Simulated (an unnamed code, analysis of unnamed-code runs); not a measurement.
# V_H (site 1) in BeH2 (Ibam), charge +1, part 2 of 2

One charge state (+1) of a vacancy in BeH2 (Ibam), run in a cell of 108 host atoms with 1 H taken out.

unnamed code; plane-wave PAW DFT, PBEsol; relaxation and single points of a defect supercell at fixed charge in a uniform background.

So far: Starting point; Geometry, PBEsol.

## (3) Levels and charges at this geometry

Level of this step: plane-wave PAW DFT, PBEsol; single point of a charged defect supercell on the structure relaxed with PBEsol (unnamed code).

This run also reports how far each state near the gap is spread.

qp1.point/input.yaml

```yaml
crystal:
  checkpoint: "../qp1.relax_smeared.run"
  host: checkpoint
total_charge: 1
basis:
  ecutwfc: 420
  xc_grid: 2
hamiltonian:
  xc: pbesol
kpoints:
  mp_grid: { grid: [1, 1, 1] }
scf:
  occupations: { method: fermi_dirac, width: 0.01 }
  max_iter: 100
output:
  forces: true
  eigenvalues: true
  charged_corrections:
    epsilon: [3.63, 3.74, 3.59]
    static_epsilon: [4.37, 5.16, 5.26]
    defect_position: [0.610062, 0.479488, 0.153995]
  eigenstates: { localisation: true }
  populations: true
  band_densities: [{ bands: [v1, v1] }, { bands: [c1, c1] }]
  write_density: true
  write_potential: true
  volumetric_format: npy
  elf: true
checkpoint:
  read: "../qp1.relax_smeared.run"
  write: "../qp1.point.run"
  compress: false
  write_wavefunctions: false
  write_every: 100000
```

The run is started by

```bash
> dft run input.yaml --threads 4 --pin off --max-ram 7536MiB --backend cpu --events-out ev --progress --plain --runs-dir out
```

Numbers of over 12 decimals in the logs are rounded to 6 here.

The program printed:

```text
[...]
crystal.checkpoint: the structure is that of <dir>, a `relax` run, at its step 12: its result, under pbesol at a charge of 1 e; 107 atoms read, 0 with a starting moment; crystal.structure_sha256 for this input is
[...]
Crystal: 107 atoms, lattice volume = 790.810 Å³
Basis set: ecut = 420 eV, 15479 PW (Γ), exchange–correlation on 160×144×108 points (8 copies of the dense FFT grid, shifted against one another)
Bands: 178, of which v1, the nominal top of the filled ones, is band 71 counted from 1 (70 counted from 0)
Symmetry: 1 space group operations
[...]
k-points: 1
[...]
SCF iter   1: F=—  HF=-4368.014851 eV  |F-HF|=—  |Δ(HF+E_count)|=         —  Δρ=9.19e-7  dr2=1.02e-8  ethr=2.27e-11  ⟨swp⟩=4.0  Hψ=370  notcnv=0
[...]
SCF iter   2: F=-4368.014851 eV  HF=-4368.014851 eV  |F-HF|=3.29e-9  |Δ(HF+E_count)|=   4.16e-9  Δρ=5.23e-7  dr2=3.09e-9  ethr=7.20e-12  ⟨swp⟩=6.0  Hψ=517  notcnv=0
SCF 1 converged in 2 iterations: F = -4368.014851 eV  dr2 = 3.09e-9
[...]
SCF converged after 2 iterations
Free energy (F): -4368.014851 eV
[...]
Internal energy: -4368.014851 eV  (E = F + TS)
E sigma→0 (E₀):  -4368.014851 eV
Fermi energy:    1.365698 eV
[...]
--- Forces (eV/Å), atoms counted from 1 ---
  atom   1  Be    -0.00010741     0.00158699    -0.00062307
  atom   2  Be     0.00094021    -0.00003155     0.00027763
  [... 1 atom left out ...]
  atom   4  Be    -0.00468665     0.00014799    -0.00011920
  [... 11 atoms left out ...]
  atom  16  Be    -0.00032547    -0.00364630    -0.00006751
  [... 28 atoms left out ...]
  atom  45  H      0.00042175     0.00081981    -0.00105231
  [... 11 atoms left out ...]
  atom  57  H      0.00345500     0.00076294     0.00475336
  [... 12 atoms left out ...]
  atom  70  H      0.00248230    -0.00071201     0.00035967
  atom  71  H     -0.00121757     0.00060701    -0.00001102
  [... 6 atoms left out ...]
  atom  78  H      0.00224405     0.00157381     0.00161222
  [... 10 atoms left out ...]
  atom  89  H     -0.00080345    -0.00035736    -0.00069372
  [... 15 atoms left out ...]
  atom 105  H      0.00214509    -0.00355962     0.00071812
  atom 106  H      0.00036478    -0.00073099    -0.00143703
  [... 1 atom left out ...]
  max |Σ_I F_I| component: 2.13e-5 eV/Å
[...]
F Makov-Payne    = n/a  (the rows are of the electrons' constant alone; dft place-levels tells what screens the charge)
[...]
--- Band table (eV) ---
[...]
--- Löwdin populations: 107 sites ---
  site symbol       q [e]
     0     Be      0.5771
     1     Be      0.5791
  [... 1 atom left out ...]
     3     Be      0.5782
  [... 11 atoms left out ...]
    15     Be      0.5768
  [... 28 atoms left out ...]
    44      H      1.5368
  [... 11 atoms left out ...]
    56      H      1.5506
  [... 12 atoms left out ...]
    69      H      1.5518
    70      H      1.5790
  [... 6 atoms left out ...]
    77      H      1.5911
  [... 10 atoms left out ...]
    88      H      1.5842
  [... 15 atoms left out ...]
   104      H      1.5822
   105      H      1.5816
  [... 1 atom left out ...]
  spilling = 0.063390 (of n_electrons = 142.000000)
--- Band densities, each state counted as filled ---
  window                                       electrons  max residual (eV)  cut levels
  bands: [v1, v1]                               2.000000             2.6e-9           0
  bands: [c1, c1]                               2.000000             2.8e-5           0
```

Wall time 3.3 s (4 threads of Arm Neoverse V1, shared host); peak memory 0.76 GiB; 12 s of CPU time.

From eigenstates.tsv, first k-point; energies on the run's zero. The participation number counts the atoms that a state is spread over, of 107; bands count from 0.

```csv
spin,band,energy (eV),occupation,participation,largest share on,share
both,65,-1.471,2.00,42.5,H60,0.07
both,66,-1.453,2.00,49.2,H79,0.05
both,67,-1.387,2.00,36.7,H85,0.06
both,68,-1.311,2.00,50.7,H66,0.05
both,69,-1.291,2.00,42.2,H53,0.06
both,70,-0.974,2.00,82.2,H106,0.02
both,71,3.705,0.00,17.6,Be16,0.18
both,72,3.771,0.00,55.7,Be27,0.05
both,73,4.207,0.00,44.1,Be13,0.06
both,74,4.550,0.00,55.5,Be27,0.05
both,75,4.718,0.00,66.3,Be4,0.04
```

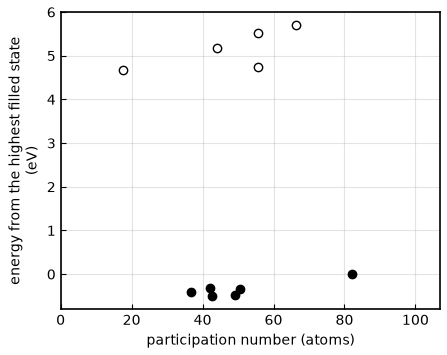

States next to the filling edge at the first k-point: energy against spread. Filled marks are occupied, open marks empty.

Under PBEsol at the zone centre alone, the highest filled state is spread over 82 of 107 atoms, and the lowest empty one, 4.68 eV above it, is spread over 18 of 107 atoms.

Valence electrons by atom (Löwdin), nearest atoms first, with the excess over far atoms of the same element, which can also hold differences between inequivalent host sites (the log counts sites from 0):

```csv
atom,distance from the centre (Å),electrons,excess
H45,2.19,1.537,-0.045
H70,2.26,1.552,-0.030
Be16,2.31,0.577,0.001
H78,2.33,1.591,0.010
Be4,2.34,0.578,0.002
H57,2.36,1.551,-0.031
H105,2.41,1.582,0.001
H71,2.49,1.579,-0.002
```

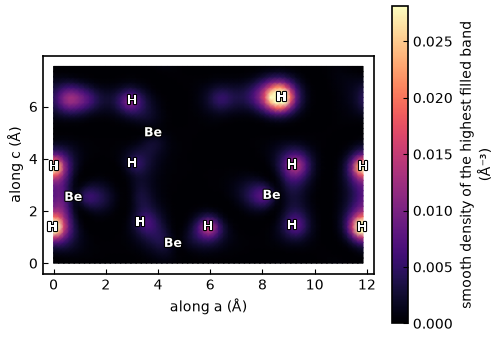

Smooth density of the highest filled band in the ac plane at fractional y = 0.479, through the centre, with atoms of Be and H within 0.45 Å of it.

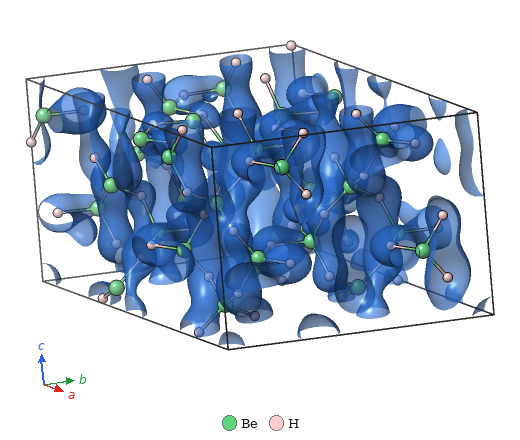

Surface of smooth density of the highest filled band = 0.0041 Å⁻³, which holds about 70 % of the integral of its size. Bonds to atoms that aren't drawn are left out.

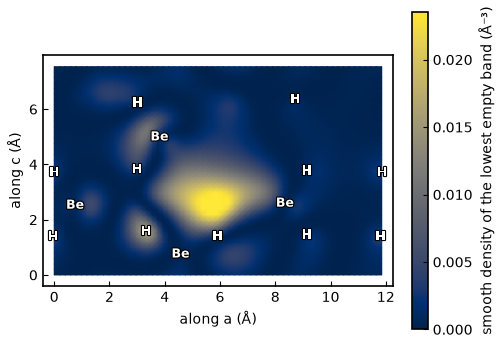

Smooth density of the lowest empty band in the ac plane at fractional y = 0.479, through the centre, with atoms of Be and H within 0.45 Å of it.

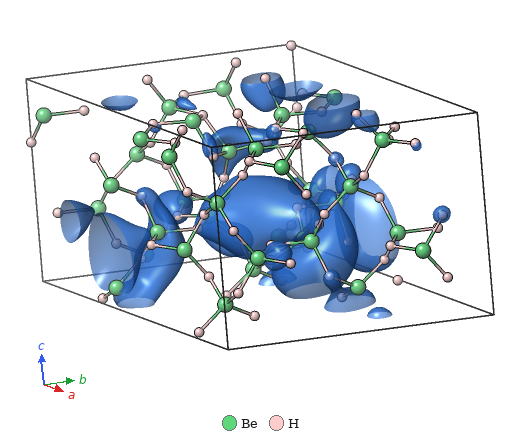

Surface of smooth density of the lowest empty band = 0.006 Å⁻³, which holds about 70 % of the integral of its size. Bonds to atoms that aren't drawn are left out.

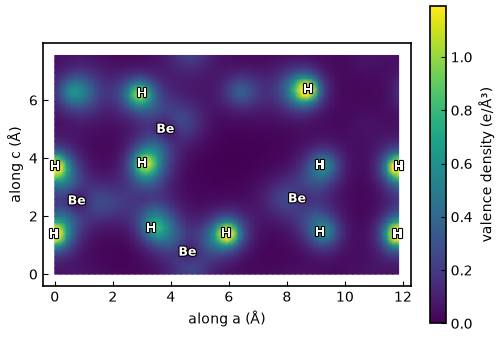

Valence density in the ac plane at fractional y = 0.479, through the centre, with atoms of Be and H within 0.45 Å of it. It is the smooth field of the valence electrons, not physical close to the nuclei.

From the caveats of place-levels on the PBEsol run of this state at the zone centre alone, each cut to its opening words:

- charge +1: it parts from the run at its places by a charge that spreads by about 2.4 Å along one vector (1.3 Å or more is wide), by its potential at epsilon [3.63, 3.74, [...]
- charge +1: its only k-point is the zone centre, where a defect's energies can be off by tenths of an eV or more
- charge +1: its alignment with the host at atomic sites is doubtful: the mean over the far sites moves by +0.0575 eV from their farther parts to their nearer, more than [...]

## (4) Outcome

```json
{"charge": "+1", "total moment": "none, the run has no spin polarisation", "energy gained in the first finished relaxation of this state as set up": "2.23 eV, from the randomly displaced start", "largest displacement from the ideal sites": "0.91 Å", "atoms nearest to the centre": "H 2.19, H 2.26, Be 2.31, H 2.33, Be 2.34, H 2.36, H 2.41 Å", "highest filled state at the first k-point": "spread over 82 of 107 atoms", "lowest empty state at the first k-point": "4.68 eV above it, spread over 18 of 107 atoms"}
```

**Reading.** At charge +1 the cell relaxes by 2.23 eV from its start (a figure that depends in part on that start) in its first finished relaxation; after the last one (PBEsol) atoms stand up to 0.91 Å from the ideal sites; at the first k-point the highest filled state is spread over 82 of 107 atoms and the lowest empty one lies 4.68 eV above it. place-levels (PBEsol) holds charge +1 at 0 μB, and puts (+1/0) at 3.19 eV above the valence top, with a gap of 4.86 eV. The energy fell by 2.225 eV from the randomly displaced start; against the sites as typed, Be4 ends farthest off, by 0.91 Å, once the mean shift is taken out. Against a neutral run at the same places, place-levels reads the difference in charge as wide (2.39 Å where it is widest against the cell, wide from 1.31 Å); the carrier so read can be that of either run. Limits: sampling at the zone centre alone can move energies of charged and open-shell states by tenths of an eV or more in cells of this size; the images are only 7.5 Å apart; PBEsol makes the gap too small and tends to spread out bound carriers.

[Logs are printed without paths, hosts, clocks, repeated set-up lines and the standing remarks that a program may print on its own settings, such as how far it seeks lower states.]

[Hosts, paths, dates, database ids (printed as entryN), source tags and the programs' standing remarks are cut or masked in the printed files.]

[A defect's name tells the site on which it was built; relaxed atoms can leave that site.]

[For some hosts the program warned that the k-mesh of the response run may be too coarse for force constants and the static dielectric constant; such warnings are not shown here.]
